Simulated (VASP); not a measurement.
# Bands of YSb along high-symmetry lines, by element

YSb in the cubic space group Fm3̄m, with a = 6.325 Å. Calculated in VASP with the LDA functional (11 × 11 × 11 k-points). The size of the dots shows how much of each state lies on each element, as shares of the weight projected on atoms.

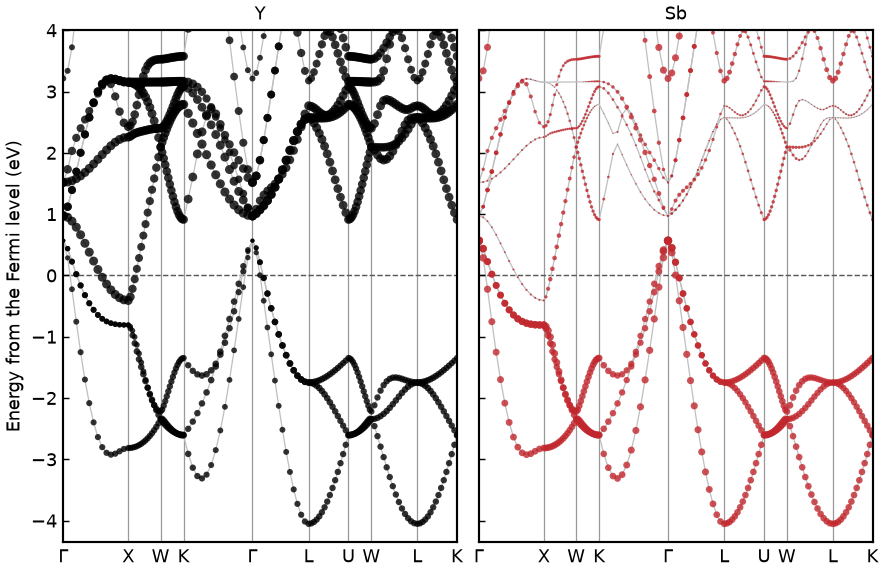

Within 0.3 eV of the Fermi level the states on these lines have 56 % of their weight on Y and 44 % on Sb. The run leaves out spin–orbit coupling, which for Sb splits and shifts bands noticeably.

Cost of the run (VASP, SCF and bands, LDA, YSb, 2 atoms, k-mesh 11×11×11, cutoff 400 eV): 2.2 min of wall time on 2 MPI ranks of AMD EPYC 7R43 (Zen 3), shared host.
